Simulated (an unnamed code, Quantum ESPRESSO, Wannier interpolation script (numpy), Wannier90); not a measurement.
# Spin Hall response of ZrTi, part 2 of 3

Wanted: a Wannier model of ZrTi with spin–orbit coupling and its spin Hall conductivity.

Quantum ESPRESSO and Wannier90; PBE, plane waves, spinors with spin–orbit coupling; Wannier interpolation.

So far. Step 2 (Self-consistent run): The run, held to time reversal, converged; its Fermi energy lies at 13.71 eV on this program's zero.

### Step 7. Check of the interpolation

Level of this step: PBE plane-wave DFT on spinors with spin-orbit coupling, PseudoDojo norm-conserving fully relativistic potentials; Wannier interpolation (Wannier90).

Before any sum the model is held against the path.

w.win reads:

```
(the same file with)
geninterp = true
```

Launch:

```
OMP_NUM_THREADS=1 postw90.x w > geninterp.out
```

The program printed:

```text
[excerpt: banners, tables of k-points and intermediate centres left out]
                                    SYSTEM
                                    ------
                              Lattice Vectors (Ang)
                    a_1     3.111935   0.000000   0.000000
                    a_2     0.000000   3.111935   0.000000
                    a_3     0.000000   0.000000   4.197765
                   Unit Cell Volume:      40.65174  (Ang^3)
                        Reciprocal-Space Vectors (Ang^-1)
                    b_1     2.019061   0.000000   0.000000
                    b_2     0.000000   2.019061   0.000000
                    b_3     0.000000   0.000000   1.496793
 *----------------------------------------------------------------------------*
 |   Site       Fractional Coordinate          Cartesian Coordinate (Ang)     |
 +----------------------------------------------------------------------------+
 | zr   1   0.50000   0.50000   0.50000   |    1.55597   1.55597   2.09888    |
 | ti   1   0.00000   0.00000   0.00000   |    0.00000   0.00000   0.00000    |
 *----------------------------------------------------------------------------*
 *-------------------------------- POSTW90 -----------------------------------*
 |  Number of Wannier Functions               :                36             |
 |  Number of electrons per state             :                 1             |
 |  Scissor shift applied to conduction bands :             0.000             |
 |  Number of valence bands                   :       not defined             |
 |  Fermi energy (eV)                         :             0.000             |
 |  Output verbosity (1=low, 5=high)          :                 1             |
 |  Timing Level (1=low, 5=high)              :                 1             |
[... cut ...]
 *----------------------------------------------------------------------------*
 *----------------------------------------------------------------------------*
 *------------------------Generic Band Interpolation--------------------------*
 |  Compute Properties at given k-points      :                 T             |
 |  Calculate band gradients                  :                 F             |
 |  Write data into a single file             :                 T             |
 *----------------------------------------------------------------------------*
 *---------------------------------- K-MESH ----------------------------------*
 +----------------------------------------------------------------------------+
 |                    Distance to Nearest-Neighbour Shells                    |
 |                    ------------------------------------                    |
 |          Shell             Distance (Ang^-1)          Multiplicity         |
 |          -----             -----------------          ------------         |
 +----------------------------------------------------------------------------+
 | The b-vectors are chosen automatically                                     |
 | The following shells are used:                       1,  2                 |
 +----------------------------------------------------------------------------+
 |                        Shell   # Nearest-Neighbours                        |
 |                        -----   --------------------                        |
 |                          1               4                                 |
 |                          2               2                                 |
 +----------------------------------------------------------------------------+
 | Completeness relation is fully satisfied [Eq. (B1), PRB 56, 12847 (1997)]  |
 +----------------------------------------------------------------------------+
 |                  b_k Vectors (Ang^-1) and Weights (Ang^2)                  |
 |                  ----------------------------------------                  |
 |            No.         b_k(x)      b_k(y)      b_k(z)        w_b           |
 |            ---        --------------------------------     --------        |
 +----------------------------------------------------------------------------+
 |                           b_k Directions (Ang^-1)                          |
 |                           -----------------------                          |
 |            No.           x           y           z                         |
 |            ---        --------------------------------                     |
 +----------------------------------------------------------------------------+
 Reading restart information from file w.chk :
 written on   at 21:27:27 ... done
 *---------------------------------------------------------------------------*
 |                      Generic Band Interpolation routines                  |
 *---------------------------------------------------------------------------*
 |                                All done.                                  |
 *---------------------------------------------------------------------------*
 *===========================================================================*
 *===========================================================================*
 All done: postw90 exiting
```

Hardware: 1 MPI rank of Arm Neoverse V2, shared host.

Wannier model against the run's bands. Electronic bands along the path, in eV, zero at the Fermi level; # counts the bands kept:

```
point     #5     #6     #7     #8     #9    #10    #11    #12
    Γ  -2.06  -2.06   0.70   0.70   0.73   0.73   1.15   1.15
    X  -0.45  -0.45  -0.17  -0.17  -0.09  -0.09  -0.01  -0.01
    M  -1.88  -1.88  -1.87  -1.86   2.54   2.54   2.66   2.66
    Γ  -2.06  -2.06   0.70   0.70   0.73   0.73   1.15   1.15
    Z  -0.93  -0.93  -0.52  -0.51   1.17   1.17   1.51   1.51
    R   0.44   0.44   0.51   0.51   0.74   0.75   0.77   0.77
```

The same for DFT:

```
point     #5     #6     #7     #8     #9    #10    #11    #12
    Γ  -2.06  -2.06   0.70   0.70   0.73   0.73   1.15   1.15
    X  -0.48  -0.48  -0.17  -0.17  -0.09  -0.09  -0.01  -0.01
    M  -1.88  -1.88  -1.87  -1.87   2.52   2.52   2.64   2.64
    Γ  -2.06  -2.06   0.70   0.70   0.73   0.73   1.15   1.15
    Z  -0.92  -0.92  -0.51  -0.51   1.09   1.09   1.53   1.53
    R   0.46   0.46   0.51   0.51   0.65   0.65   0.80   0.80
```

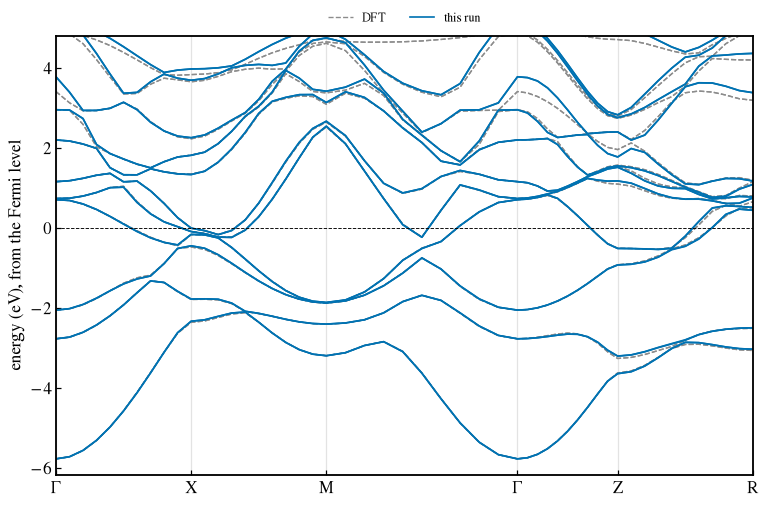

Electronic bands along the path; dashed: DFT.

This step gave:

```
miss along the path near the Fermi energy, r.m.s.  : 0.0205 eV
miss along the path near the Fermi energy, largest : 0.0934 eV
```

### Step 8. Berry-phase sums

The spin Berry curvature peaks sharply where spin–orbit coupling splits states near the Fermi energy, so the sum is repeated on finer meshes, and a temperature smooths the occupation step.

A script takes Wannier90's subspace and gauge as they are, with no iterations of its own, and reads the exact spin matrices. Pairs of states closer than 0.02 eV are damped in the spin and orbital sums (the key broadening serves the optics alone). Meshes are rounded to multiples of the Wannier mesh, and the results are averaged over the point group, which imposes its zeros and equalities. The key l_leaves_out drops the listed p shells from the orbital operator. 

berry.in reads:

```
seed = w
model = wannier90
reduce_mesh = true
fermi_energy = 13.70812
temperature = 100
threads = 2
electrons = 8
meshes = 25 25 15  50 50 30  70 70 42
outer_window = 7.73 48.58
frozen_window = 7.73 16.71
l_leaves_out = 2 5  # p shells of the metals
broadening = 0.05
```

Launch:

```
python berry.py berry.in
```

The program printed:

```text
Wannier interpolation of Berry-phase quantities

 bands 74, functions 36, k-points 75 (5 5 3), neighbours 6
 states in the outer window: 66 to 72; frozen: 12 to 18
 subspace: Omega_I = 36.0701 A^2 [...]; least singular value of the projections 5.16e-02; [...]; share on the trial orbitals 0.9708
 total spread 44.0170 A^2
   n      centre (A)                     spread (A^2)
   1    2.2203    2.2202    2.0990     1.4668
   2    1.5560    1.5560    1.0846     1.2926
   3    1.5559    1.5560    3.1131     1.2925
   4    1.5560    1.5560    3.1131     1.2925
   5    1.5560    1.5560    2.0989     1.2295
   6    0.8916    0.8918    2.0989     1.4675
[...]
sums are averaged over 32 operations of the point group (16 with time reversal)
 Fermi level of the model for 8 electrons at 100 K: 13.7050 eV (-3 meV from the typed one)
 model ready after 19 s

 anomalous Hall conductivity at the Fermi level (S/cm)
   mesh            T = 0: yz          zx          xy    |  T: yz          zx          xy       seconds   points summed
   25   25   15          0.0         0.0         0.0  |         0.0         0.0         0.0      21.3      9375
   50   50   30          0.0         0.0         0.0  |         0.0         0.0         0.0      22.2      9450
   70   70   42          0.0         0.0         0.0  |         0.0         0.0         0.0      48.2     21600
 mesh 25 25 15: spin Hall z:xy x:yz y:zx    -117.2     127.4     126.9; orbital    3369.0    3389.6    3256.6; Nernst   0.000   0.000   0.000
 mesh 50 50 30: spin Hall z:xy x:yz y:zx     -34.7     122.4     119.2; orbital    3366.4    3376.5    3304.5; Nernst   0.000   0.000   0.000
 mesh 70 70 42: spin Hall z:xy x:yz y:zx     -53.7     133.4     131.3; orbital    3360.8    3465.6    3294.3; Nernst   0.000   0.000   0.000
 largest part removed by the averaging on the shifted mesh 25 25 15 (noise of model and mesh): ahc 39, shc 44, ohc 283

 at the Fermi level, T = 100 K: states below 7.997, density of states 3.538 /eV a cell
[...]
plasma energies xx yy zz (eV):    5.880    5.880    5.439
[...]
spin Hall conductivity ((hbar/e) S/cm); rows current, columns field
   x         0.0        0.0        0.0
             0.0        0.0      133.4
             0.0     -131.3        0.0
   y         0.0        0.0     -133.4
             0.0        0.0        0.0
           131.3        0.0        0.0
   z         0.0      -53.7        0.0
            53.7        0.0        0.0
             0.0        0.0        0.0
 orbital (atom-centred) Hall conductivity ((hbar/e) S/cm); rows current, columns field
   x         0.0        0.0        0.0
             0.0        0.0     3465.6
             0.0    -3294.3        0.0
   y         0.0        0.0    -3465.6
             0.0        0.0        0.0
          3294.3        0.0        0.0
   z         0.0     3360.8        0.0
         -3360.8        0.0        0.0
             0.0        0.0        0.0
[...]
done after 111 s
```

Run time: 1.9 min. Hardware: 2 threads; peak memory 2.1 GiB.

The model follows the run's bands within 1.5 eV of the Fermi energy to 20 meV r.m.s. and 93 meV at worst, inside the 50 and 400 meV that were set as limits.

On the meshes from coarse to fine the spin Hall component z:xy at 100 K reads -117, -35 and -54 (hbar/e) S/cm. The last step changes it by about 35 %, so the sum is not converged.

T = 100 K, mesh [70, 70, 42]. Spin Hall conductivity against shift of the Fermi energy, zero at the neutral filling; values in (hbar/e) S/cm:

```
shift of the Fermi energy (eV)   z:xy  x:yz  y:zx
                          -1.4    106  19.0  45.7
                          -1.2    739   198   250
                          -1.0   47.3  59.8  84.4
                          -0.8   82.1   103   147
                          -0.6   22.3  59.4  62.3
                          -0.4   -148   138   179
                          -0.2   35.7   107   107
                           0.0  -53.7   133   131
                           0.2  -38.4  67.8  37.9
                           0.4   24.4  -4.6   -51
                           0.6   -265  -226  -203
                           0.8   -401  -222  -236
                           1.0   -495  -244  -278
                           1.2   -460  -325  -339
                           1.4  -9.20  -297  -331
```

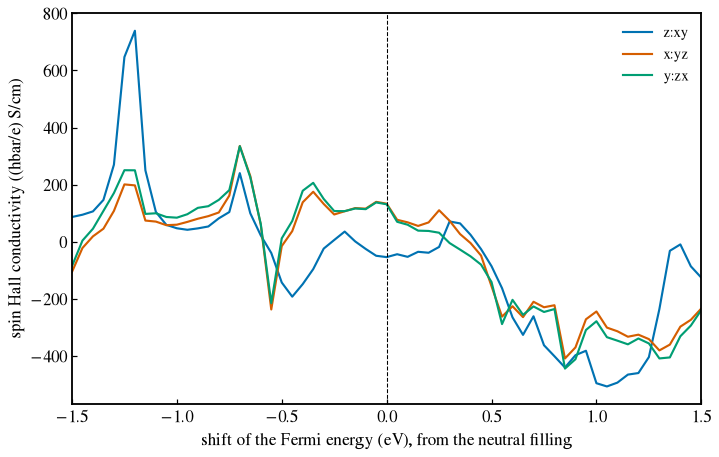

Spin Hall conductivity against shift of the Fermi energy.

The orbital current is built from atom-centred L of d and f shells and p of p-block atoms; its size, and at times its sign, hang on that choice and on the model.

T = 100 K, mesh [70, 70, 42]. The orbital Hall conductivity by shift of the Fermi energy, zero at the neutral filling; values in (hbar/e) S/cm:

```
shift of the Fermi energy (eV)  z:xy  x:yz  y:zx
                          -1.4  4385  3833  3191
                          -1.2  5584  3996  3095
                          -1.0  4085  3682  3908
                          -0.8  3764  3684  3684
                          -0.6  3144  3740  3257
                          -0.4  3023  3780  3927
                          -0.2  3560  3627  3273
                           0.0  3361  3466  3294
                           0.2  3527  3616  3194
                           0.4  3910  3849  3210
                           0.6  3635  3868  3414
                           0.8  4099  3810  3950
                           1.0  3267  3915  4279
                           1.2  2963  3879  4484
                           1.4  3263  4015  4042
```

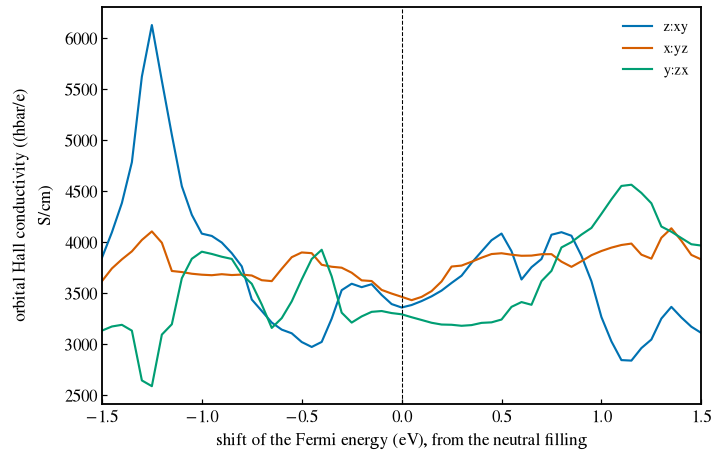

Orbital Hall conductivity against shift of the Fermi energy.

Lorentzian half width 0.05 eV; sound only where both levels lie in the frozen window. Interband conductivity against photon energy:

```
photon energy (eV)  Re xx = Re yy (S/cm)  Re zz (S/cm)
            0.0000                  1325           944
            0.2500                  2849          1785
            0.5000                  2456          4085
            0.7500                  3721          3900
            1.0000                  4987          4038
            1.2500                  5141          4890
            1.5000                  5568          6297
            1.7500                  5441          5847
            2.0000                  5411          5977
            2.2500                  5116          6133
            2.5000                  5541          6243
            2.7500                  5368          7050
            3.0000                  6275          9531
            3.2500                  7375          7780
            3.5000                  8034          6803
            3.7500                  7610          6400
            4.0000                  6312          5357
            4.2500                  6160          4861
            4.5000                  5319          4812
            4.7500                  4442          4269
            5.0000                  3979          4508
            5.2500                  3551          4098
            5.5000                  3117          3535
            5.7500                  2708          2935
            6.0000                  2551          2571
```

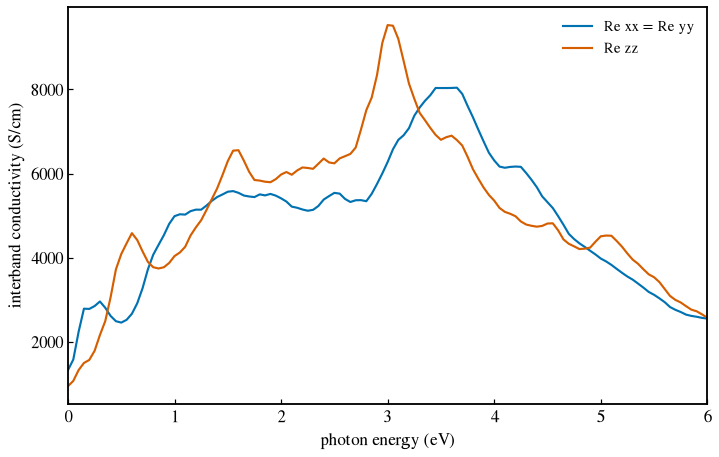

Interband conductivity against photon energy.

(Part 2 of 3 ends here.)

[Logs and program files are shortened in this print: banners, set-up blocks, solver, clock and traceback lines can be left out without a mark of their own.]

[Logs are printed without paths, hosts, clocks, repeated set-up lines and the standing remarks that a program may print on its own settings, such as how far it seeks lower states.]

[Hosts, paths, dates, database ids (printed as entryN), source tags and the programs' standing remarks are cut or masked in the printed files.]

[Where a cell is said to come from a database of computed structures, the database is the Materials Project.]

[Lattice constants of own cells that a recipe calls measured were typed without a cited source.]

[This study's Quantum ESPRESSO runs used version 7.5.]
